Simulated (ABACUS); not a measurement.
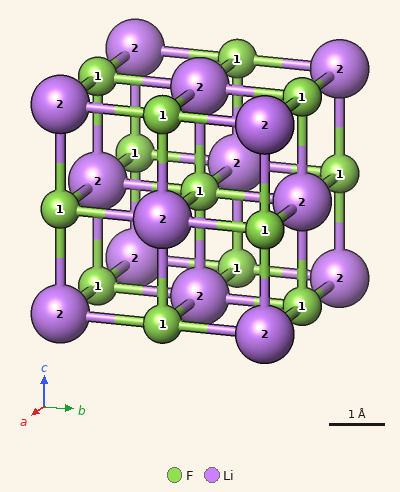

**Figure 1.** The structure as given in the input (ball-and-stick view of the cell 4 times as large as that of the calculation, set on its symmetry axes, seen slightly off an axis; atoms are numbered from 1 in the order of the input).

# Band-structure run, with input and output: LiF

System: LiF (Fm-3m, 2 atoms in the cell).
Method: Kohn-Sham DFT of a periodic cell, rSCAN, SG15 ONCV 1.2 PBE, no spin polarisation (ABACUS 3.10.1).

The structure derives from an entry of the Crystallography Open Database. It belongs to a series of runs on one base structure; here: bands on the converged density.

### Input file
```
INPUT_PARAMETERS
suffix              LiF
calculation         nscf
basis_type          pw
pseudo_dir          ./
symmetry            -1
dft_functional      MGGA_X_RSCAN+MGGA_C_RSCAN
ecutwfc             97.0
pseudo_rcut         10
nspin               1
nbands              15
ks_solver           dav
smearing_method     fd
smearing_sigma      0.00367493
scf_thr             1e-08
scf_nmax            100
mixing_type         broyden
mixing_beta         0.7
mixing_tau          1
init_chg            file
pw_diag_thr         1e-07
out_band            1
kpar                4
```

### File STRU
```
ATOMIC_SPECIES
F 18.9984 F_ONCV_PBE-1.2.upf
Li 6.9400 Li_ONCV_PBE-1.2.upf

LATTICE_CONSTANT
1.8897261246

LATTICE_VECTORS
0.0000000000 2.0140000000 2.0140000000
2.0140000000 0.0000000000 2.0140000000
2.0140000000 2.0140000000 0.0000000000

ATOMIC_POSITIONS
Direct

F
0.0
1
0.5000000000 0.5000000000 0.5000000000 1 1 1

Li
0.0
1
0.0000000000 0.0000000000 0.0000000000 1 1 1
```

### File KPT
```
K_POINTS
12
Line
0.00000000 0.00000000 0.00000000 10 // G
0.50000000 0.00000000 0.50000000 10 // X
0.50000000 0.25000000 0.75000000 10 // W
0.37500000 0.37500000 0.75000000 10 // K
0.00000000 0.00000000 0.00000000 10 // G
0.50000000 0.50000000 0.50000000 10 // L
0.62500000 0.25000000 0.62500000 10 // U
0.50000000 0.25000000 0.75000000 10 // W
0.50000000 0.50000000 0.50000000 10 // L
0.37500000 0.37500000 0.75000000 1 // K
0.62500000 0.25000000 0.62500000 10 // U
0.50000000 0.00000000 0.50000000 1 // X
```

Run on 4 threads of Intel Xeon (Sapphire Rapids), 16 GiB of memory available, shared host.

Run as:
```bash
OMP_NUM_THREADS=1 mpirun -np 4 abacus > log
```

### Log
```
ABACUS v3.10.1

               Atomic-orbital Based Ab-initio Computation at UStc

 ------------------------------------------------------------------------------------

 READING GENERAL INFORMATION
                           global_out_dir = OUT.LiF/
                           global_in_card = INPUT
                               pseudo_dir = ./
                              orbital_dir =
                                    DSIZE = 4
                                    GSIZE = 1

 READING UNITCELL INFORMATION
                                    ntype = 2
                  lattice constant (Bohr) = 1.88973
              lattice constant (Angstrom) = 1

 READING ATOM TYPE 1
                               atom label = F
                      L=0, number of zeta = 1
                      L=1, number of zeta = 1
                      L=2, number of zeta = 1
             number of atom for this type = 1

 READING ATOM TYPE 2
                               atom label = Li
                      L=0, number of zeta = 1
                      L=1, number of zeta = 1
                      L=2, number of zeta = 1
             number of atom for this type = 1

                        TOTAL ATOM NUMBER = 2
DIRECT COORDINATES
    atom                   x                   y                   z     mag                  vx                  vy                  vz
taud_F1            0.5000000000        0.5000000000        0.5000000000  0.0000        0.0000000000        0.0000000000        0.0000000000
taud_Li1            0.0000000000        0.0000000000        0.0000000000  0.0000        0.0000000000        0.0000000000        0.0000000000

                          Volume (Bohr^3) = 110.257
                             Volume (A^3) = 16.3383

 Lattice vectors: (Cartesian coordinate: in unit of a_0)
                   +0              +2.014              +2.014
               +2.014                  +0              +2.014
               +2.014              +2.014                  +0
 Reciprocal vectors: (Cartesian coordinate: in unit of 2 pi/a_0)
            -0.248262           +0.248262           +0.248262
            +0.248262           -0.248262           +0.248262
            +0.248262           +0.248262           -0.248262
 The esolver type has been set to : ksdft_pw

                PAO radial cut off (Bohr) = 10

 Read in pseudopotential file is F_ONCV_PBE-1.2.upf
                     pseudopotential type = NC
          exchange-correlation functional = PBE
                 nonlocal core correction = 0
                        valence electrons = 7
                                     lmax = 1
                           number of zeta = 0
                     number of projectors = 4
                           L of projector = 0
                           L of projector = 0
                           L of projector = 1
                           L of projector = 1
 XC functional updated to : MGGA_X_RSCAN+MGGA_C_RSCAN
          exchange-correlation functional = MGGA_X_RSCAN+MGGA_C_RSCAN
                PAO radial cut off (Bohr) = 10

 Read in pseudopotential file is Li_ONCV_PBE-1.2.upf
                     pseudopotential type = NC
          exchange-correlation functional = PBE
                 nonlocal core correction = 0
                        valence electrons = 3
                                     lmax = 1
                           number of zeta = 0
                     number of projectors = 4
                           L of projector = 0
                           L of projector = 0
                           L of projector = 1
                           L of projector = 1
 XC functional updated to : MGGA_X_RSCAN+MGGA_C_RSCAN
          exchange-correlation functional = MGGA_X_RSCAN+MGGA_C_RSCAN
     initial pseudo atomic orbital number = 0

 SETUP THE ELECTRONS NUMBER
             electron number of element F = 7
       total electron number of element F = 7
            electron number of element Li = 3
      total electron number of element Li = 3
            AUTOSET number of electrons:  = 10
                           occupied bands = 5
                                   NBANDS = 15
                                   NLOCAL = 18

%%%%%%%%%%%%%%%%%%%%%%%%%%%%%%%%%%%%%%%%%%%%%%%%%%%%%%%%%%%%%%%%%%%%%%%%%%%%%%%%%%%%%%%%%%%%%%%%%%%%%%%%%%
 Warning: the number of valence electrons in pseudopotential > 1 for Li: [He] 2s1
 Pseudopotentials with additional electrons can yield (more) accurate outcomes, but may be less efficient.
 If you're confident that your chosen pseudopotential is appropriate, you can safely ignore this warning.
%%%%%%%%%%%%%%%%%%%%%%%%%%%%%%%%%%%%%%%%%%%%%%%%%%%%%%%%%%%%%%%%%%%%%%%%%%%%%%%%%%%%%%%%%%%%%%%%%%%%%%%%%%

 SETUP THE PLANE WAVE BASIS
 energy cutoff for charge/potential (unit:Ry) = 388
            fft grid for charge/potential = [ 36, 36, 36 ]
                        fft grid division = [ 1, 1, 1 ]
        big fft grid for charge/potential = [ 36, 36, 36 ]
                                     nbxx = 46656
                                     nrxx = 46656

 SETUP PLANE WAVES FOR CHARGE/POTENTIAL
                    number of plane waves = 14211
                         number of sticks = 769

 PARALLEL PW FOR CHARGE/POTENTIAL
     PROC   COLUMNS(POT)             PW
        1            769          14211
 --------------- sum -------------------
        1            769          14211
                            number of |g| = 192
                                  max |g| = 35.0082
                                  min |g| = 0

----------- Double Check Mixing Parameters Begin ------------
mixing_type: broyden
mixing_beta: 0.7
mixing_gg0: 1
mixing_gg0_min: 0.1
mixing_ndim: 8
----------- Double Check Mixing Parameters End ------------

 SETUP K-POINTS
                                    nspin = 1
                                   nkstot = 102
K-POINTS DIRECT COORDINATES
 KPOINTS    DIRECT_X    DIRECT_Y    DIRECT_Z  WEIGHT
       1  0.00000000  0.00000000  0.00000000  1.0000
       2  0.05000000  0.00000000  0.05000000  1.0000
       3  0.10000000  0.00000000  0.10000000  1.0000
       4  0.15000000  0.00000000  0.15000000  1.0000
       5  0.20000000  0.00000000  0.20000000  1.0000
       6  0.25000000  0.00000000  0.25000000  1.0000
       7  0.30000000  0.00000000  0.30000000  1.0000
       8  0.35000000  0.00000000  0.35000000  1.0000
       9  0.40000000  0.00000000  0.40000000  1.0000
      10  0.45000000  0.00000000  0.45000000  1.0000
      11  0.50000000  0.00000000  0.50000000  1.0000
      12  0.50000000  0.02500000  0.52500000  1.0000
      13  0.50000000  0.05000000  0.55000000  1.0000
      14  0.50000000  0.07500000  0.57500000  1.0000
      15  0.50000000  0.10000000  0.60000000  1.0000
      16  0.50000000  0.12500000  0.62500000  1.0000
      17  0.50000000  0.15000000  0.65000000  1.0000
      18  0.50000000  0.17500000  0.67500000  1.0000
      19  0.50000000  0.20000000  0.70000000  1.0000
      20  0.50000000  0.22500000  0.72500000  1.0000
      21  0.50000000  0.25000000  0.75000000  1.0000
      22  0.48750000  0.26250000  0.75000000  1.0000
      23  0.47500000  0.27500000  0.75000000  1.0000
      24  0.46250000  0.28750000  0.75000000  1.0000
      25  0.45000000  0.30000000  0.75000000  1.0000
      26  0.43750000  0.31250000  0.75000000  1.0000
      27  0.42500000  0.32500000  0.75000000  1.0000
      28  0.41250000  0.33750000  0.75000000  1.0000
      29  0.40000000  0.35000000  0.75000000  1.0000
      30  0.38750000  0.36250000  0.75000000  1.0000
[... 72 further k points ...]

           k-point number in this process = 26
       minimum distributed K point number = 25

[... K-POINTS CARTESIAN COORDINATES: 26 rows ...]

[... K-POINTS DIRECT COORDINATES: 26 rows ...]

 SETUP PLANE WAVES FOR WAVE FUNCTIONS
     energy cutoff for wavefunc (unit:Ry) = 97
              fft grid for wave functions = [ 36, 36, 36 ]
                    number of plane waves = 2277
                         number of sticks = 235

 PARALLEL PW FOR WAVE FUNCTIONS
     PROC   COLUMNS(POT)             PW
        1            235           2277
 --------------- sum -------------------
        1            235           2277

 SETUP NONLOCAL PSEUDOPOTENTIALS IN PLANE WAVE BASIS
 F non-local projectors:
 projector 1 L=0
 projector 2 L=0
 projector 3 L=1
 projector 4 L=1
 Li non-local projectors:
 projector 1 L=0
 projector 2 L=0
 projector 3 L=1
 projector 4 L=1
      TOTAL NUMBER OF NONLOCAL PROJECTORS = 16

 Init Non-Local PseudoPotential table :
 Init Non-Local-Pseudopotential done.

                                     npwx = 1812

 -------------------------------------------
 NONSELF-CONSISTENT
 -------------------------------------------
                                 init_chg = file
 try to read charge from file
 Read in the charge density: OUT.LiF//LiF-CHARGE-DENSITY.restart
 try to read kinetic energy density from file
 Read in the kinetic energy density: OUT.LiF//LiF-TAU-DENSITY.restart

 PW ALGORITHM --------------- ION=   1  ELEC=   1--------------------------------
 k(1/102) Iter steps (avg)=10 threshold=1e-07
 k(2/102) Iter steps (avg)=10 threshold=1e-07
 k(3/102) Iter steps (avg)=10 threshold=1e-07
 k(4/102) Iter steps (avg)=10 threshold=1e-07
 k(5/102) Iter steps (avg)=11 threshold=1e-07
 k(6/102) Iter steps (avg)=13 threshold=1e-07
 k(7/102) Iter steps (avg)=16 threshold=1e-07
 k(8/102) Iter steps (avg)=26 threshold=1e-07
 k(9/102) Iter steps (avg)=21 threshold=1e-07
 k(10/102) Iter steps (avg)=19 threshold=1e-07
 k(11/102) Iter steps (avg)=19 threshold=1e-07
 k(12/102) Iter steps (avg)=17 threshold=1e-07
 k(13/102) Iter steps (avg)=17 threshold=1e-07
 k(14/102) Iter steps (avg)=19 threshold=1e-07
 k(15/102) Iter steps (avg)=19 threshold=1e-07
 k(16/102) Iter steps (avg)=20 threshold=1e-07
 k(17/102) Iter steps (avg)=21 threshold=1e-07
 k(18/102) Iter steps (avg)=20 threshold=1e-07
 k(19/102) Iter steps (avg)=23 threshold=1e-07
 k(20/102) Iter steps (avg)=21 threshold=1e-07
 k(21/102) Iter steps (avg)=22 threshold=1e-07
 k(22/102) Iter steps (avg)=23 threshold=1e-07
 k(23/102) Iter steps (avg)=21 threshold=1e-07
 k(24/102) Iter steps (avg)=20 threshold=1e-07
 k(25/102) Iter steps (avg)=22 threshold=1e-07
 k(26/102) Iter steps (avg)=21 threshold=1e-07
[... levels at 26 k points of this process ...]

 Density error is 0.00000000000
                          Error Threshold = 1.00000000000e-07
----------------------------------------------------------
     Energy           Rydberg                 eV
----------------------------------------------------------
 E_KohnSham     -62.4269755979       -849.3625770381
 E_KS(sigma->0) -62.4269755979       -849.3625770381
 E_Harris       -62.4269755979       -849.3625770381
 E_band         -9.4994161305        -129.2461870477
 E_one_elec     -25.1575648559       -342.2862298452
 E_Hartree      16.5193852844        224.7577673257
 E_xc           -12.8405193629       -174.7042286144
 E_Ewald        -40.9482766635       -557.1298859041
 E_entropy(-TS) 0.0000000000         0.0000000000
 E_descf        0.0000000000         0.0000000000
 E_exx          0.0000000000         0.0000000000
 E_Fermi        0.1752444240         2.3843227094
----------------------------------------------------------

 charge density convergence is achieved
 final etot is -849.36257704 eV
 EFERMI = 2.3843227094 eV

 STATE ENERGY(eV) AND OCCUPATIONS    NSPIN == 1
 1/26 kpoint (Cartesian) = 0.0000 0.0000 0.0000 (1807 pws)
       1       -41.2369      0.0196078
       2       -20.9070      0.0196078
       3       0.234689      0.0196078
       4       0.234689      0.0196078
       5       0.234689      0.0196078
       6        10.2894    4.26581e-71
       7        25.8481        0.00000
       8        25.8481        0.00000
       9        25.8481        0.00000
      10        25.9471        0.00000
      11        25.9471        0.00000
      12        25.9471        0.00000
      13        28.7832        0.00000
      14        33.4337        0.00000
      15        33.4337        0.00000

 2/26 kpoint (Cartesian) = 0.0000 0.024826 0.0000 (1808 pws)
       1       -41.2350      0.0196078
       2       -20.8944      0.0196078
       3       0.169452      0.0196078
       4       0.209462      0.0196078
       5       0.209462      0.0196078
       6        10.3958    5.07521e-72
       7        24.7672        0.00000
       8        24.7672        0.00000
       9        25.0962        0.00000
      10        25.4196        0.00000
      11        27.2605        0.00000
      12        27.2605        0.00000
      13        29.8227        0.00000
      14        33.5248        0.00000
      15        33.9571        0.00000

 3/26 kpoint (Cartesian) = 0.0000 0.049652 0.0000 (1788 pws)
       1       -41.2294      0.0196078
       2       -20.8570      0.0196078
       3     -0.0220880      0.0196078
       4       0.136524      0.0196078
       5       0.136524      0.0196078
       6        10.7098    9.51889e-75
       7        23.7041        0.00000
       8        23.8640        0.00000
       9        23.8640        0.00000
      10        24.4417        0.00000
      11        28.8550        0.00000
      12        28.8550        0.00000
      13        31.7806        0.00000
      14        33.7978        0.00000
      15        35.1371        0.00000

 4/26 kpoint (Cartesian) = 0.0000 0.074479 0.0000 (1796 pws)
       1       -41.2208      0.0196078
       2       -20.7961      0.0196078
       3      -0.326915      0.0196078
       4      0.0237109      0.0196078
       5      0.0237109      0.0196078
       6        11.2149    3.90196e-79
       7        22.3678        0.00000
       8        23.1727        0.00000
       9        23.1727        0.00000
      10        23.3405        0.00000
      11        30.6781        0.00000
      12        30.6781        0.00000
      13        34.0599        0.00000
      14        34.2509        0.00000
      15        36.2941        0.00000

 5/26 kpoint (Cartesian) = 0.0000 0.099305 0.0000 (1792 pws)
       1       -41.2102      0.0196078
       2       -20.7145      0.0196078
       3      -0.721928      0.0196078
       4      -0.117044      0.0196078
       5      -0.117044      0.0196078
       6        11.8851    5.88279e-85
       7        21.1803        0.00000
       8        22.3260        0.00000
       9        22.6730        0.00000
      10        22.6730        0.00000
      11        32.7197        0.00000
      12        32.7197        0.00000
      13        34.8808        0.00000
      14        36.5673        0.00000
      15        36.9025        0.00000

 6/26 kpoint (Cartesian) = 0.0000 0.12413 0.0000 (1812 pws)
       1       -41.1986      0.0196078
       2       -20.6171      0.0196078
       3       -1.17348      0.0196078
       4      -0.271249      0.0196078
       5      -0.271249      0.0196078
       6        12.6845        0.00000
       7        20.1648        0.00000
       8        21.4654        0.00000
       9        22.3383        0.00000
      10        22.3383        0.00000
      11        34.9637        0.00000
      12        34.9637        0.00000
      13        35.6814        0.00000
      14        36.8508        0.00000
      15        39.2796        0.00000

[... levels at 20 further k points ...]

 --------------------------------------------
 !FINAL_ETOT_IS -849.3625770381242 eV
 --------------------------------------------

 Output bands in file: OUT.LiF/BANDS_1.dat
```

### Standard output
```
ABACUS v3.10.1

               Atomic-orbital Based Ab-initio Computation at UStc

 dft_functional readin is: MGGA_X_RSCAN+MGGA_C_RSCAN
 dft_functional in pseudopot file is: PBE
 Please make sure this is what you need
 dft_functional readin is: MGGA_X_RSCAN+MGGA_C_RSCAN
 dft_functional in pseudopot file is: PBE
 Please make sure this is what you need

%%%%%%%%%%%%%%%%%%%%%%%%%%%%%%%%%%%%%%%%%%%%%%%%%%%%%%%%%%%%%%%%%%%%%%%%%%%%%%%%%%%%%%%%%%%%%%%%%%%%%%%%%
 Warning: the number of valence electrons in pseudopotential > 1 for Li: [He] 2s1
 Pseudopotentials with additional electrons can yield (more) accurate outcomes, but may be less efficient.
 If you're confident that your chosen pseudopotential is appropriate, you can safely ignore this warning.
%%%%%%%%%%%%%%%%%%%%%%%%%%%%%%%%%%%%%%%%%%%%%%%%%%%%%%%%%%%%%%%%%%%%%%%%%%%%%%%%%%%%%%%%%%%%%%%%%%%%%%%%%

 UNIFORM GRID DIM        : 36 * 36 * 36
 UNIFORM GRID DIM(BIG)   : 36 * 36 * 36
func,idMGGA_X_RSCAN 493
func,idMGGA_C_RSCAN 494
 ---------------------------------------------------------
 ---------------------------------------------------------
 SPIN    KPOINTS         PROCESSORS  THREADS
 1       102             4           4
 ---------------------------------------------------------
 Use plane wave basis
 ---------------------------------------------------------
 ELEMENT NATOM       XC
 F       1
 Li      1
 ---------------------------------------------------------
 Initial plane wave basis and FFT box
 ---------------------------------------------------------
 -------------------------------------------
 NONSELF-CONSISTENT :
 -------------------------------------------
 START CHARGE      : file
 ITER       ETOT/eV          EDIFF/eV         DRHO         DKIN     TIME/s
 DA1     -8.49362577e+02   0.00000000e+00   0.0000e+00   0.0000e+00  17.35
```

### Results in brief

```csv
quantity,value
outcome,converged
space group (tolerance 0.01 Å),Fm-3m (225)
electrons treated,10
Fermi energy of the self-consistent step,2.396 eV
gap on the band path,10.05 eV
wall time,18 s (CPU time 71 s)
peak memory,0.36 GiB
```
